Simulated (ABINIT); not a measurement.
# CaO2 (I4/mmm): G0W0 with ABINIT, start to end

Aim: the G0W0 gap of CaO2 (I4/mmm) on PBEsol, step by step.

Program: ABINIT 10.8.3. Level of theory: PBEsol and many-body steps on it, plane waves. Results are calculated unless marked as measured.

## 1. The structure

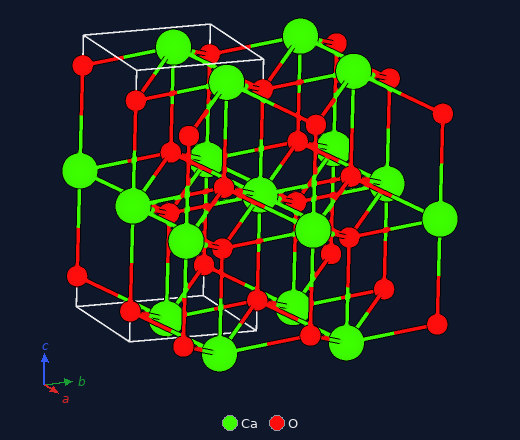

The cell as given, slightly off an axis (calcium green, oxygen red). 2×2×1 cells are drawn. This picture shows the conventional cell, with its axes. Some periodic images of atoms are drawn too.

The cell and positions are those that the Materials Project relaxed with its own functionals (PBE, PBE+U or r2SCAN), kept fixed.

## 2. Ground state

This step: ABINIT 10.8.3; DFT, PBEsol, plane waves, norm-conserving pseudopotentials.

The ground-state density comes first.

Contents of run.abi:

```
acell 3*1.0 Angstrom
rprim 
  -1.640122151100 1.640122151100 3.357568460000
  1.640122151100 -1.640122151100 3.357568460000
  1.640122151100 1.640122151100 -3.357568460000
ntypat 2
znucl 20 8
natom 3
typat 1 2 2
xred 
  0.500000000000 0.500000000000 0.000000000000
  0.887950980000 0.887950980000 0.000000000000
  0.112049020000 0.112049020000 0.000000000000
pp_dirpath "pseudos"
pseudos "Ca.upf, O.upf"
ecut 36
ngkpt 8 8 8
nshiftk 1
shiftk 0 0 0
kptopt 1
chksymbreak 0
nband 16
occopt 1
tolvrs 1e-10
nstep 60
prtwf 0
optforces 0
optstress 0
indata_prefix "in"
outdata_prefix "out"
tmpdata_prefix "tmp"
```

The run is started by

```sh
$ OMP_NUM_THREADS=1 mpirun -n 8 abinit run.abi > log
```

Numbers of over 12 decimals in the logs are rounded to 6 here.

The program printed:

```text
.Version 10.8.3 of ABINIT. v10.8.2 released Aug 2026.

 Symmetries : space group I4/m m m (#139); Bravais tI (body-center tetrag.)
================================================================================
 Values of the parameters that define the memory need of the present run
     intxc =       0    ionmov =       0      iscf =       7    lmnmax =       6
     lnmax =       6     mgfft =      45  mpssoang =       3    mqgrid =    3001
     natom =       3  nloc_mem =       1    nspden =       1   nspinor =       1
    nsppol =       1      nsym =      16    n1xccc =    2501    ntypat =       2
    occopt =       1   xclevel =       2
-    mband =          16        mffmem =           1         mkmem =           8
       mpw =        2540          nfft =       91125          nkpt =          59
================================================================================
  Rough estimation (10% accuracy) of disk space for files :
================================================================================

--------------------------------------------------------------------------------
------------- Echo of variables that govern the present computation ------------
--------------------------------------------------------------------------------
 -outvars: echo values of preprocessed input variables --------
            acell      1.8897261259E+00  1.8897261259E+00  1.8897261259E+00 Bohr

      chksymbreak           0
             ecut      3.60000000E+01 Hartree
-          fftalg         312

              ixc     -116133
              kpt      0.00000000E+00  0.00000000E+00  0.00000000E+00
                       1.25000000E-01  0.00000000E+00  0.00000000E+00
                       2.50000000E-01  0.00000000E+00  0.00000000E+00
                       3.75000000E-01  0.00000000E+00  0.00000000E+00
                       5.00000000E-01  0.00000000E+00  0.00000000E+00
                       1.25000000E-01  1.25000000E-01  0.00000000E+00
                       2.50000000E-01  1.25000000E-01  0.00000000E+00
                       3.75000000E-01  1.25000000E-01  0.00000000E+00
                       5.00000000E-01  1.25000000E-01  0.00000000E+00
   [... 39 further rows ...]
                       5.00000000E-01  5.00000000E-01  2.50000000E-01
                      -3.75000000E-01  5.00000000E-01  2.50000000E-01
                       outvar_i_n : Printing only first  50 k-points.
         kptrlatt        8    0    0      0    8    0      0    0    8
          kptrlen      4.95901069E+01
P           mkmem           8
            natom           3
            nband          16
            ngfft          45      45      45
             nkpt          59
            nstep          60
             nsym          16
           ntypat           2
              occ      2.000000  2.000000  2.000000  2.000000  2.000000  2.000000
                       2.000000  2.000000  2.000000  2.000000  2.000000  0.000000
                       0.000000  0.000000  0.000000  0.000000
        optforces           0
        optstress           0
            prtwf           0
            rprim     -1.6401221511E+00  1.6401221511E+00  3.3575684600E+00
[...]
spgroup         139

           tolvrs      1.00000000E-10

             xred      5.0000000000E-01  5.0000000000E-01 -2.2178622564E-17
[...]
znucl       20.00000    8.00000

================================================================================

 chkinp: Checking input parameters for consistency.

================================================================================
== DATASET  1 ==================================================================
-   mpi_nproc: 8, omp_nthreads: 1 (-1 if OMP is not activated)

--- !DatasetInfo
iteration_state: {dtset: 1, }
dimensions: {natom: 3, nkpt: 59, mband: 16, nsppol: 1, nspinor: 1, nspden: 1, mpw: 2540, }
cutoff_energies: {ecut:  36.0, pawecutdg:  -1.0, }
electrons: {nelect:   2.20000000E+01, charge:   0.00000000E+00, occopt:   1.00000000E+00, tsmear:   1.00000000E-02, }

 Real(R)+Recip(G) space primitive vectors, cartesian coordinates (Bohr,Bohr^-1):
 R(1)= -3.0993817  3.0993817  6.3448848  G(1)=  0.0000000  0.1613225  0.0788036
 R(2)=  3.0993817 -3.0993817  6.3448848  G(2)=  0.1613225  0.0000000  0.0788036
 R(3)=  3.0993817  3.0993817 -6.3448848  G(3)=  0.1613225  0.1613225  0.0000000
 Unit cell volume ucvol=  2.4380009E+02 bohr^3
 Angles (23,13,12)=  1.32604999E+02  1.32604999E+02  6.92751587E+01 degrees

 getcut: wavevector=  0.0000  0.0000  0.0000  ngfft=  45  45  45
         ecut(hartree)=     36.000   => boxcut(ratio)=   2.11257

--- Pseudopotential description ------------------------------------------------
- Ca Generated using ONCVPSP code by D. R. Hamann
- 20.00000  10.00000  180301                  znucl, zion, pspdat
12 -116133 2 -1 1746                          pspcod,pspxc,lmax,lloc,mmax
     nproj     2     2     2
  pspatm : epsatm=   12.46101000
         --- l  ekb(1:nproj) -->
[...]
pspatm: atomic psp has been read  and splines computed

- O Generated using ONCVPSP code by D. R. Hamann
-  8.00000   6.00000  180301                  znucl, zion, pspdat
12 -116133 2 -1 936                           pspcod,pspxc,lmax,lloc,mmax
     nproj     2     2     1
  pspatm : epsatm=    6.22910120
         --- l  ekb(1:nproj) -->
[...]
2   -1.335834
 pspatm: atomic psp has been read  and splines computed

   5.48222673E+02                                ecore*ucvol(ha*bohr**3)
--------------------------------------------------------------------------------

_setup2: Arith. and geom. avg. npw (full set) are    2515.033    2515.018

================================================================================

--- !BeginCycle
iteration_state: {dtset: 1, }
solver: {iscf: 7, nstep: 60, nline: 4, wfoptalg: 0, }
tolerances: {tolvrs: 1.00E-10, }

     iter   Etot(hartree)      deltaE(h)  residm     vres2
 ETOT  1  -71.571912060407    -7.157E+01 1.334E-01 3.052E+02
 ETOT  2  -71.618391199345    -4.648E-02 3.365E-02 2.693E+02
 ETOT  3  -71.663197070828    -4.481E-02 6.020E-03 4.594E+00
 ETOT  4  -71.663747003735    -5.499E-04 4.076E-03 2.225E-01
 ETOT  5  -71.663773596229    -2.659E-05 3.663E-03 6.668E-03
 ETOT  6  -71.663774499765    -9.035E-07 2.758E-03 7.429E-05
 ETOT  7  -71.663774507231    -7.467E-09 2.722E-03 9.197E-07
 ETOT  8  -71.663774507374    -1.422E-10 1.472E-03 7.472E-08
 ETOT  9  -71.663774507388    -1.457E-11 1.443E-03 3.416E-09
 ETOT 10  -71.663774507388     2.842E-13 6.286E-04 1.678E-11

 At SCF step   10       vres2   =  1.68E-11 < tolvrs=  1.00E-10 =>converged.

--- !ResultsGS
iteration_state: {dtset: 1, }
comment   : Summary of ground state results
lattice_vectors:
- [ -3.0993817,   3.0993817,   6.3448848, ]
- [  3.0993817,  -3.0993817,   6.3448848, ]
- [  3.0993817,   3.0993817,  -6.3448848, ]
lattice_lengths: [   7.71167,    7.71167,    7.71167, ]
lattice_angles: [132.605, 132.605,  69.275, ] # degrees, (23, 13, 12)
lattice_volume:   2.4380009E+02
convergence: {deltae:  2.842E-13, res2:  1.678E-11, residm:  6.286E-04, diffor:  0.000E+00, }
etotal    :  -7.16637745E+01
entropy   :   0.00000000E+00
fermie    :   1.89947104E-01
cartesian_stress_tensor: null
pressure_GPa: null
xred      :
- [  5.0000E-01,   5.0000E-01,  -2.2179E-17, Ca]
- [  8.8795E-01,   8.8795E-01,  -3.9387E-17,  O]
- [  1.1205E-01,   1.1205E-01,  -4.9702E-18,  O]
cartesian_forces: null
force_length_stats: {min: null, max: null, mean: null, }

 Integrated electronic density in atomic spheres:
 ------------------------------------------------
 Atom  Sphere_radius  Integrated_density
[...]
2        2.00000          6.22291404
    3        2.00000          6.22291404
================================================================================

 ----iterations are completed or convergence reached----

 Mean square residual over all n,k,spin=   10.501E-06; max=  62.857E-05
 reduced coordinates (array xred) for    3 atoms
       0.500000000000      0.500000000000     -0.000000000000
       0.887950980000      0.887950980000     -0.000000000000
       0.112049020000      0.112049020000     -0.000000000000
 rms dE/dt=  0.0000E+00; max dE/dt=  0.0000E+00; dE/dt below (all hartree)
    1       0.000000000000      0.000000000000      0.000000000000
    2       0.000000000000      0.000000000000      0.000000000000
    3       0.000000000000      0.000000000000      0.000000000000

 cartesian coordinates (angstrom) at end:
    1     -0.000000    -0.000000     3.357568
    2     -0.000000     0.000000     5.962712
    3     -0.000000    -0.000000     0.752425
 length scales=  1.889726125908  1.889726125908  1.889726125908 bohr
              =  1.000000000000  1.000000000000  1.000000000000 angstroms
 prteigrs : about to open file out_EIG
 Fermi (or HOMO) energy (hartree) =   0.18995   Average Vxc (hartree)=  -0.40185
 Eigenvalues (hartree) for nkpt=  59  k points:
 kpt#   1, nband= 16, wtk=  0.00195, kpt=  0.0000  0.0000  0.0000 (reduced coord)
  -1.23725   -0.58574   -0.53953   -0.53718   -0.53718   -0.33263   -0.05978    0.06412
   0.06412    0.14768    0.14768    0.32297    0.35176    0.39461    0.44210    0.44607
 prteigrs : prtvol=0 or 1, do not print more k-points.

--- !EnergyTerms
iteration_state     : {dtset: 1, }
comment             : Components of total free energy in Hartree
kinetic             :  3.50881343186223E+01
hartree             :  1.47700985970114E+01
xc                  : -1.55127822716820E+01
Ewald energy        : -5.29632928566142E+01
psp_core            :  2.24865658192880E+00
local_psp           : -5.35443844515324E+01
non_local_psp       : -1.75020442512186E+00
total_energy        : -7.16637745073880E+01
total_energy_eV     : -1.95007064796542E+03
band_energy         : -6.87702255311090E+00

== END DATASET(S) ==============================================================
================================================================================

 -outvars: echo values of variables after computation  --------
           etotal     -7.1663774507E+01
            nband          16
             nkpt          59
          spgroup         139
 [... the other variables as echoed above ...]

 Calculation completed.
```

The job ended after 20 s (8 MPI ranks of Arm Neoverse V1, shared host; peak memory 0.71 GiB; 2.7 min of CPU time).

Numbers from this step:

* total energy: -1950.0706 eV
* gap: 2.769 eV
* k of the valence top: -0.375, 0.375, 0.375
* k of the conduction bottom: -0.375, -0.375, 0.375
* least direct gap: 2.930 eV

The gap is indirect, with the least direct gap 0.16 eV higher.

(Continued in part 2 of 3.)

[Paths, hosts, dates, memory and timing lines, banners, echoed tables and standing remarks are left out of the program output.]

[Logs are printed without paths, hosts, clocks, repeated set-up lines and the standing remarks that a program may print on its own settings, such as how far it seeks lower states.]

[Runs of the session that timed out or met a known fault of the program may be left out.]

[Hosts, paths, dates, database ids (printed as entryN), source tags and the programs' standing remarks are cut or masked in the printed files.]

[G0W0 gaps are taken among the corrected bands and points alone; a level outside them can change the order at an edge.]

[Where the unnamed code stands beside ABINIT at settings called matched, ABINIT's density can come from a denser mesh and the files from another edition; pairs whose starting gaps differed by over 0.03 eV were left out, so agreement reads better than it is.]
